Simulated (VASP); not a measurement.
# Native point defects of MoS2, part 5 of 23

Aim: formation energies of the vacancies and antisites of MoS2, in the two limits of its composition. The start is a cell from a database of measured crystal structures.

VASP 6.6.1, plane waves and PAW; the level of theory is named at each step.

So far. Step 2 (The host at zero pressure): An edge changed by 9 % against the database cell. Without a dispersion term, weakly bound directions of a crystal swell by this much or more. Step 3 (Relax the host again, on a new basis): The run ended after 18 ionic steps, 0.003 eV below its first step, once forces and stress met EDIFFG = -0.02.

The database entry behind the starting cell differs from later determinations by our own check (about 0.3 % long), so it need not match the best structure at ambient conditions.

### Step 5. The perfect supercell

Level of this step: PBE, no spin polarisation; plane waves and PAW (Mo, S) (VASP).

System of this step: MoS2. The cell holds 54 atoms: 18 Mo and 36 S. Its edges and angles: a = 9.551 Å, b = 9.551 Å, c = 13.764 Å, α = 90.0°, β = 90.0°, γ = 120.0°. It derives from MoS2.

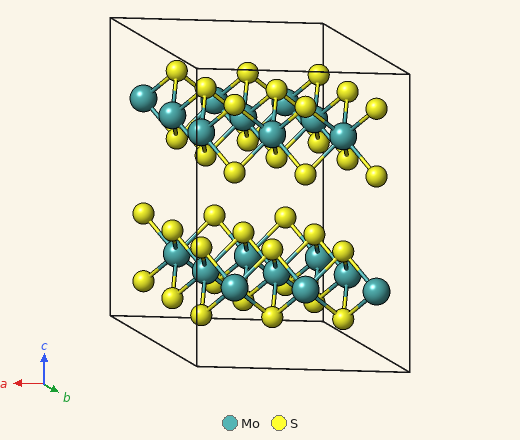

The cell of this step (molybdenum teal, sulfur yellow).

The same cell, mesh and cutoff without the defect give the energy to subtract and, in a gapped host, the band edges to count from, so that most errors cancel.

Input file INCAR:

```
SYSTEM = MoS2
PREC = Normal
ENCUT = 300
EDIFF = 1E-05
NELM = 120
ISMEAR = 0
SIGMA = 0.05
LREAL = Auto
ALGO = Fast
GGA = PE
NBANDS = 200
LASPH = .TRUE.
LORBIT = 11
LWAVE = .FALSE.
LCHARG = .FALSE.
NCORE = 8
```

Input file POSCAR:

```
MoS2
1.0
    9.5509891260      0.0000000000      0.0000000000
   -4.7754945630      8.2713992145      0.0000000000
    0.0000000000      0.0000000000     13.7636035293
Mo S
18 36
Direct
    0.2222222222      0.1111111111      0.7500000000
    0.2222222222      0.4444444444      0.7500000000
    0.2222222222      0.7777777778      0.7500000000
    0.5555555556      0.1111111111      0.7500000000
    0.5555555556      0.4444444444      0.7500000000
    0.5555555556      0.7777777778      0.7500000000
    0.8888888889      0.1111111111      0.7500000000
    0.8888888889      0.4444444444      0.7500000000
    0.8888888889      0.7777777778      0.7500000000
    0.1111111111      0.2222222222      0.2500000000
    0.1111111111      0.5555555556      0.2500000000
    0.1111111111      0.8888888889      0.2500000000
    0.4444444444      0.2222222222      0.2500000000
    0.4444444444      0.5555555556      0.2500000000
    0.4444444444      0.8888888889      0.2500000000
    0.7777777778      0.2222222222      0.2500000000
    0.7777777778      0.5555555556      0.2500000000
    0.7777777778      0.8888888889      0.2500000000
    0.2222222222      0.1111111111      0.3635681983
    0.2222222222      0.4444444444      0.3635681983
    0.2222222222      0.7777777778      0.3635681983
    0.5555555556      0.1111111111      0.3635681983
    0.5555555556      0.4444444444      0.3635681983
    0.5555555556      0.7777777778      0.3635681983
    0.8888888889      0.1111111111      0.3635681983
    0.8888888889      0.4444444444      0.3635681983
    0.8888888889      0.7777777778      0.3635681983
    0.1111111111      0.2222222222      0.8635681983
    0.1111111111      0.5555555556      0.8635681983
    0.1111111111      0.8888888889      0.8635681983
    0.4444444444      0.2222222222      0.8635681983
    0.4444444444      0.5555555556      0.8635681983
    0.4444444444      0.8888888889      0.8635681983
    0.7777777778      0.2222222222      0.8635681983
    0.7777777778      0.5555555556      0.8635681983
    0.7777777778      0.8888888889      0.8635681983
    0.2222222222      0.1111111111      0.1364318017
    0.2222222222      0.4444444444      0.1364318017
    0.2222222222      0.7777777778      0.1364318017
    0.5555555556      0.1111111111      0.1364318017
    0.5555555556      0.4444444444      0.1364318017
    0.5555555556      0.7777777778      0.1364318017
    0.8888888889      0.1111111111      0.1364318017
    0.8888888889      0.4444444444      0.1364318017
    0.8888888889      0.7777777778      0.1364318017
    0.1111111111      0.2222222222      0.6364318017
    0.1111111111      0.5555555556      0.6364318017
    0.1111111111      0.8888888889      0.6364318017
    0.4444444444      0.2222222222      0.6364318017
    0.4444444444      0.5555555556      0.6364318017
    0.4444444444      0.8888888889      0.6364318017
    0.7777777778      0.2222222222      0.6364318017
    0.7777777778      0.5555555556      0.6364318017
    0.7777777778      0.8888888889      0.6364318017
```

Input file KPOINTS:

```
Automatic mesh
0
Gamma
2 2 1
0 0 0
```

Potentials, in the order of the species: Mo and S (PBE family, release 64).

Command:

```sh
mpirun -np 8 vasp_std
```

What it wrote:

```text
[banner, memory and clock lines left out]
running    8 mpi-ranks, on    1 nodes
 distrk:  each k-point on    8 cores,    1 groups
 distr:  one band on    8 cores,    1 groups

 POSCAR found type information on POSCAR MoS
 POSCAR found :  2 types and      54 ions
 [... a notice as in an earlier step ...]

 LDA part: xc-table for (Slater+PW92), standard interpolation
 POSCAR, INCAR and KPOINTS ok, starting setup
 FFT: planning ... GRIDC
 FFT: planning ... GRID_SOFT
 FFT: planning ... GRID
 WAVECAR not read
 entering main loop
       N       E                     dE             d eps       ncg     rms          rms(c)
DAV:   1     0.135748259662E+04    0.13575E+04   -0.10444E+05   808   0.915E+02
DAV:   2    -0.272590307526E+03   -0.16301E+04   -0.15578E+04   992   0.228E+02
DAV:   3    -0.414832617394E+03   -0.14224E+03   -0.14094E+03  1000   0.668E+01
DAV:   4    -0.420589328224E+03   -0.57567E+01   -0.57271E+01  1128   0.139E+01
DAV:   5    -0.420733296123E+03   -0.14397E+00   -0.14348E+00  1040   0.229E+00    0.110E+02
RMM:   6    -0.397199718219E+03    0.23534E+02   -0.17463E+02   889   0.182E+01    0.354E+01
RMM:   7    -0.392307740367E+03    0.48920E+01   -0.28902E+01   824   0.972E+00    0.267E+01
RMM:   8    -0.392234655401E+03    0.73085E-01   -0.12327E+01   893   0.596E+00    0.563E+00
RMM:   9    -0.392175875801E+03    0.58780E-01   -0.30807E+00   982   0.305E+00    0.386E+00
RMM:  10    -0.392184774445E+03   -0.88986E-02   -0.69719E-01  1126   0.113E+00    0.207E+00
RMM:  11    -0.392166309633E+03    0.18465E-01   -0.18017E-01  1009   0.685E-01    0.118E+00
RMM:  12    -0.392168097224E+03   -0.17876E-02   -0.28719E-02  1015   0.295E-01    0.441E-01
RMM:  13    -0.392168791884E+03   -0.69466E-03   -0.85198E-03  1105   0.138E-01    0.312E-01
RMM:  14    -0.392168749760E+03    0.42125E-04   -0.32000E-03  1033   0.781E-02    0.140E-01
RMM:  15    -0.392168631345E+03    0.11841E-03   -0.11000E-03  1094   0.466E-02    0.362E-02
RMM:  16    -0.392168633151E+03   -0.18064E-05   -0.31947E-04  1122   0.241E-02    0.295E-02
RMM:  17    -0.392168630006E+03    0.31450E-05   -0.57446E-05   822   0.124E-02
   1 F= -.39216863E+03 E0= -.39216863E+03  d E =-.499054E-14
```

The job ended after 19 s (8 MPI ranks of Intel Xeon 6975P-C (Granite Rapids), shared host; peak memory 1.1 GiB; 2 min of CPU time).

OUTCAR, selected parts (step 5):

```text
   k-points           NKPTS =      2   k-points in BZ     NKDIM =      2   number of bands    NBANDS=    200

   ENCUT  =  300.0 eV  22.05 Ry    4.70 a.u.  13.49 13.49 19.44*2*pi/ulx,y,z

   NELECT =     324.0000    total number of electrons

 E-fermi :   4.4747

 k-point     1 :       0.0000    0.0000    0.0000
  band No.  band energies     occupation
    ...
    158       3.8508      2.00000
    159       3.8508      2.00000
    160       3.8998      2.00000
    161       3.8999      2.00000
    162       4.2102      2.00000
    163       5.5486      0.00000
    164       5.5486      0.00000
    165       5.5486      0.00000
    166       5.5487      0.00000
    167       6.0227      0.00000
    ...

  Total       -3.0846828     -3.0846828     -1.0442955      0.0000000      0.0000000      0.0000000
  in kB       -4.5452901     -4.5452901     -1.5387728      0.0000000      0.0000000      0.0000000
  external PRESSURE =      -3.5431177 kB  Pullay stress =       0.0000000 kB

 POSITION                                       TOTAL-FORCE (eV/Angst)
 -----------------------------------------------------------------------------------
      1.59183      0.91904     10.32270         0.000000      0.000000     -0.000000
      0.00000      3.67618     10.32270         0.000000      0.000000     -0.000000
     -1.59183      6.43331     10.32270         0.000000     -0.000000     -0.000000
      4.77549      0.91904     10.32270         0.000000     -0.000000     -0.000000
      3.18366      3.67618     10.32270        -0.000000     -0.000000     -0.000000
      1.59183      6.43331     10.32270        -0.000000     -0.000000     -0.000000
      7.95916      0.91904     10.32270         0.000000      0.000000     -0.000000
      6.36733      3.67618     10.32270         0.000000     -0.000000     -0.000000
      4.77549      6.43331     10.32270         0.000000     -0.000000     -0.000000
      0.00000      1.83809      3.44090        -0.000000      0.000000     -0.000000
     -1.59183      4.59522      3.44090        -0.000000      0.000000     -0.000000
     -3.18366      7.35235      3.44090         0.000000     -0.000000     -0.000000
      3.18366      1.83809      3.44090        -0.000000     -0.000000     -0.000000
      1.59183      4.59522      3.44090        -0.000000      0.000000     -0.000000
     -0.00000      7.35235      3.44090        -0.000000     -0.000000     -0.000000
      6.36733      1.83809      3.44090         0.000000      0.000000     -0.000000
      4.77549      4.59522      3.44090        -0.000000      0.000000     -0.000000
      3.18366      7.35235      3.44090        -0.000000     -0.000000     -0.000000
      1.59183      0.91904      5.00401         0.000000      0.000000     -0.000200
      0.00000      3.67618      5.00401         0.000000     -0.000000     -0.000200
     -1.59183      6.43331      5.00401         0.000000     -0.000000     -0.000200
      4.77549      0.91904      5.00401         0.000000      0.000000     -0.000200
      3.18366      3.67618      5.00401         0.000000      0.000000     -0.000200
      1.59183      6.43331      5.00401         0.000000     -0.000000     -0.000200
[...]
-----------------------------------------------------------------------------------
    total drift:                                0.000000      0.000000      0.000000

  FREE ENERGIE OF THE ION-ELECTRON SYSTEM (eV)
  ---------------------------------------------------
  free  energy   TOTEN  =      -392.1686300062 eV

  energy  without entropy=     -392.1686300062  energy(sigma->0) =     -392.16863001

[... 2 parts as in an earlier step ...]

[... 9 further parts left out ...]
```

A gap read on the k-mesh alone can miss the band edges.

This step gave:

```
electronic cycles   : 17
electrons           : 324
free energy (TOTEN) : -392.1686 eV
Fermi energy        : 4.475 eV
gap on the k-mesh   : 1.338 eV
```

No direct gap is given, since this cell folds other wave vectors onto the zone centre.

The perfect cell has a gap of 1.34 eV on this mesh, with its valence-band top at 4.210 eV, and charged states follow.

### Step 6. Reference Mo

This step: PBE; plane waves and PAW (Mo) (VASP 6.6.1).

System of this step: Mo. The structure is cubic, space group Im-3m (No. 229). Conventional cell: a = 3.150 Å, b = 3.150 Å, c = 3.150 Å, α = 90.00°, β = 90.00°, γ = 90.00°. Mo has 8 Mo at 2.73 Å nearest.

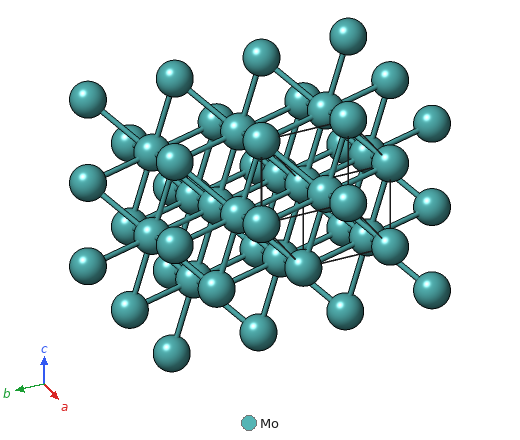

The cell of this step (molybdenum teal). 2×3×2 conventional cells are drawn. Some periodic images of atoms are drawn too.

The reference for Mo is its crystal, relaxed at the cutoff of the large cell.

Input file INCAR:

```
SYSTEM = Mo
PREC = Normal
ENCUT = 300
EDIFF = 1E-05
NELM = 120
ISMEAR = 1
SIGMA = 0.1
LREAL = Auto
ALGO = Fast
GGA = PE
NBANDS = 9
LASPH = .TRUE.
LORBIT = 11
LWAVE = .FALSE.
LCHARG = .FALSE.
KPAR = 8
IBRION = 2
NSW = 25
ISIF = 3
EDIFFG = -0.02
POTIM = 0.4
```

Input file POSCAR:

```
Mo
1.0
   -1.5750000000      1.5750000000      1.5750000000
    1.5750000000     -1.5750000000      1.5750000000
    1.5750000000      1.5750000000     -1.5750000000
Mo
1
Direct
    0.0000000000      0.0000000000      0.0000000000
```

Input file KPOINTS:

```
Automatic mesh
0
Gamma
12 12 12
0 0 0
```

PAW data sets: Mo (PBE family, release 64).

Command:

```sh
mpirun -np 8 vasp_std
```

What it wrote:

```text
[banner, memory and clock lines left out]
running    8 mpi-ranks, on    1 nodes
 distrk:  each k-point on    1 cores,    8 groups
 distr:  one band on    1 cores,    1 groups

 POSCAR found type information on POSCAR Mo
 POSCAR found :  1 types and       1 ions
 [... a notice as in an earlier step ...]

|                                                                             |
|               ----> ADVICE to this user running VASP <----                  |
|                                                                             |
|     You have a (more or less) 'small supercell' and for smaller cells       |
|     it is recommended to use the reciprocal-space projection scheme!        |
|     The real-space optimization is not efficient for small cells and it     |
|     is also less accurate ...                                               |
|     Therefore, set LREAL=.FALSE. in the INCAR file.                         |
|                                                                             |

 LDA part: xc-table for (Slater+PW92), standard interpolation
 POSCAR, INCAR and KPOINTS ok, starting setup
 FFT: planning ... GRIDC
 FFT: planning ... GRID_SOFT
 FFT: planning ... GRID
 WAVECAR not read
 entering main loop
       N       E                     dE             d eps       ncg     rms          rms(c)
DAV:   1    -0.665824556240E+00   -0.66582E+00   -0.21196E+03  1408   0.345E+02
DAV:   2    -0.115488784071E+02   -0.10883E+02   -0.10471E+02  1419   0.803E+01
DAV:   3    -0.116745776016E+02   -0.12570E+00   -0.12448E+00  1451   0.808E+00
DAV:   4    -0.116746980005E+02   -0.12040E-03   -0.12040E-03  1424   0.242E-01
DAV:   5    -0.116746981451E+02   -0.14461E-06   -0.14415E-06  1447   0.792E-03    0.149E+01
RMM:   6    -0.111208290798E+02    0.55387E+00   -0.28432E-01  1296   0.357E+00    0.579E+00
RMM:   7    -0.109627016354E+02    0.15813E+00   -0.22718E-01  1296   0.317E+00    0.847E-01
RMM:   8    -0.109599956295E+02    0.27060E-02   -0.11892E-02  1296   0.110E+00    0.148E-01
RMM:   9    -0.109599936391E+02    0.19904E-05   -0.75425E-04  1292   0.202E-01    0.415E-02
RMM:  10    -0.109599903851E+02    0.32540E-05   -0.13526E-04  1296   0.819E-02    0.479E-02
RMM:  11    -0.109599868768E+02    0.35083E-05   -0.10178E-05   874   0.263E-02
   1 F= -.10959987E+02 E0= -.10959850E+02  d E =-.109600E+02
 curvature:   0.00 expect dE= 0.000E+00 dE for cont linesearch  0.000E+00
 trial: gam= 0.00000 g(F)=  0.880E-65 g(S)=  0.124E-02 ort = 0.000E+00 (trialstep = 0.100E+01)
 search vector abs. value=  0.124E-02
 bond charge predicted
       N       E                     dE             d eps       ncg     rms          rms(c)
DAV:   1    -0.109605807947E+02   -0.59041E-03   -0.59861E-02  1315   0.177E+00    0.585E-01
RMM:   2    -0.109595450329E+02    0.10358E-02   -0.66478E-04  1296   0.211E-01    0.196E-01
RMM:   3    -0.109592924016E+02    0.25263E-03   -0.25843E-04  1295   0.105E-01    0.168E-02
RMM:   4    -0.109592910377E+02    0.13639E-05   -0.15504E-05   996   0.341E-02
   2 F= -.10959291E+02 E0= -.10959174E+02  d E =0.695839E-03
 trial-energy change:    0.000696  1 .order    0.000736   -0.001238    0.002710
 step:   0.3270(harm=  0.3136)  dis= 0.00000  next Energy=   -10.960191 (dE=-0.204E-03)
 bond charge predicted
       N       E                     dE             d eps       ncg     rms          rms(c)
DAV:   1    -0.109608133792E+02   -0.15210E-02   -0.27085E-02  1305   0.119E+00    0.397E-01
RMM:   2    -0.109603127978E+02    0.50058E-03   -0.31129E-04  1296   0.145E-01    0.135E-01
RMM:   3    -0.109601973209E+02    0.11548E-03   -0.11959E-04  1292   0.715E-02    0.981E-03
RMM:   4    -0.109601975115E+02   -0.19066E-06   -0.69941E-06   762   0.231E-02
   3 F= -.10960198E+02 E0= -.10960067E+02  d E =-.210635E-03
 curvature:  -0.16 expect dE=-0.707E-07 dE for cont linesearch -0.707E-07
 trial: gam= 0.00000 g(F)=  0.586E-64 g(S)=  0.451E-06 ort =-0.236E-04 (trialstep = 0.865E+00)
 search vector abs. value=  0.451E-06
 reached required accuracy - stopping structural energy minimisation
```

It took 2.8 s on 8 MPI ranks; peak memory 0.78 GiB.

OUTCAR, selected parts (step 6):

```text
   k-points           NKPTS =     72   k-points in BZ     NKDIM =     72   number of bands    NBANDS=      9

   ENCUT  =  300.0 eV  22.05 Ry    4.70 a.u.   3.85  3.85  3.85*2*pi/ulx,y,z

   NELECT =       6.0000    total number of electrons

 E-fermi :   6.8273

 k-point     1 :       0.0000    0.0000    0.0000
  band No.  band energies     occupation
      1      -0.3532      2.00000
      2       5.4754      2.00000
      3       5.4754      2.00000
      4       5.4754      2.00000
      5       8.4978     -0.00000
      6       8.4978     -0.00000
      7      23.3110      0.00000
      8      23.3110      0.00000
      9      23.3110      0.00000

  Total        0.0019732      0.0019732      0.0019732     -0.0000000      0.0000000     -0.0000000
  in kB        0.2030830      0.2030830      0.2030830     -0.0000000      0.0000000     -0.0000000
  external PRESSURE =       0.2030830 kB  Pullay stress =       0.0000000 kB

 POSITION                                       TOTAL-FORCE (eV/Angst)
 -----------------------------------------------------------------------------------
      0.00000      0.00000      0.00000         0.000000      0.000000      0.000000
 -----------------------------------------------------------------------------------
    total drift:                                0.000000      0.000000      0.000000

  FREE ENERGIE OF THE ION-ELECTRON SYSTEM (eV)
  ---------------------------------------------------
  free  energy   TOTEN  =       -10.9601975115 eV

  energy  without entropy=      -10.9598056669  energy(sigma->0) =      -10.96006690

[... 1 part as in an earlier step ...]

[... 15 further parts left out ...]
```

CONTCAR:

```
Mo
   1.00000000000000
    -1.5729442287605466    1.5729442287605464    1.5729442287605466
     1.5729442287605466   -1.5729442287605464    1.5729442287605466
     1.5729442287605466    1.5729442287605464   -1.5729442287605466
  Mo
     1
Direct
     0.0000000000000000    0.0000000000000000    0.0000000000000000
```

The run keeps the 48 symmetry operations of its start, so it cannot find a distortion of lower symmetry.

Step by step:

```
step  energy less that of the first step (eV)  largest force (eV/Å)  pressure (GPa)  volume (Å³)
   1                                   0.0000                0.0000           -1.06        15.63
   2                                   0.0007                0.0000            2.35        15.44
   3                                  -0.0002                0.0000            0.02        15.57
```

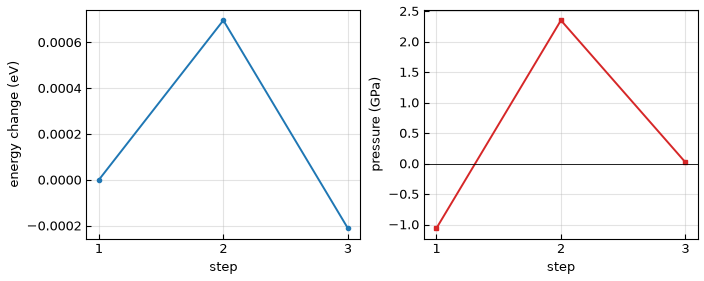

Energy and pressure along the relaxation.

```
conventional cell, symmetrised  before  after  change
                         a (Å)   3.150  3.146  -0.1 %
                         b (Å)   3.150  3.146  -0.1 %
                         c (Å)   3.150  3.146  -0.1 %
              volume (Å³/atom)   15.63  15.57  -0.4 %
```

The relaxed structure:

```
Mo
1.0
    -1.57294    1.57294    1.57294
     1.57294   -1.57294    1.57294
     1.57294    1.57294   -1.57294
Mo
1
Cartesian
  0.0000 0.0000 0.0000
```

This step gave:

```
electronic cycles       : 19
electrons               : 6
free energy (TOTEN)     : -10.96 eV
energy at zero smearing : -10.96 eV
Fermi energy            : 6.827 eV
metallic                : yes
```

The run ended after 3 ionic steps, 0.000 eV below its first step, once forces and stress met EDIFFG = -0.02.

Energy at zero smearing: -10.96007 eV.

(Part 5 of 23 ends here.)

[Lines on the potential files, build, host, timing and source positions are cut from VASP's logs without a mark.]

[Logs are printed without paths, hosts, clocks, repeated set-up lines and the standing remarks that a program may print on its own settings, such as how far it seeks lower states.]

[Hosts, paths, dates, database ids (printed as entryN), source tags and the programs' standing remarks are cut or masked in the printed files.]

[Runs that stopped without an error message from VASP are left out.]

[In band tables of VASP the shares of atoms and orbitals are scaled to a sum of 1 inside the atoms' spheres.]
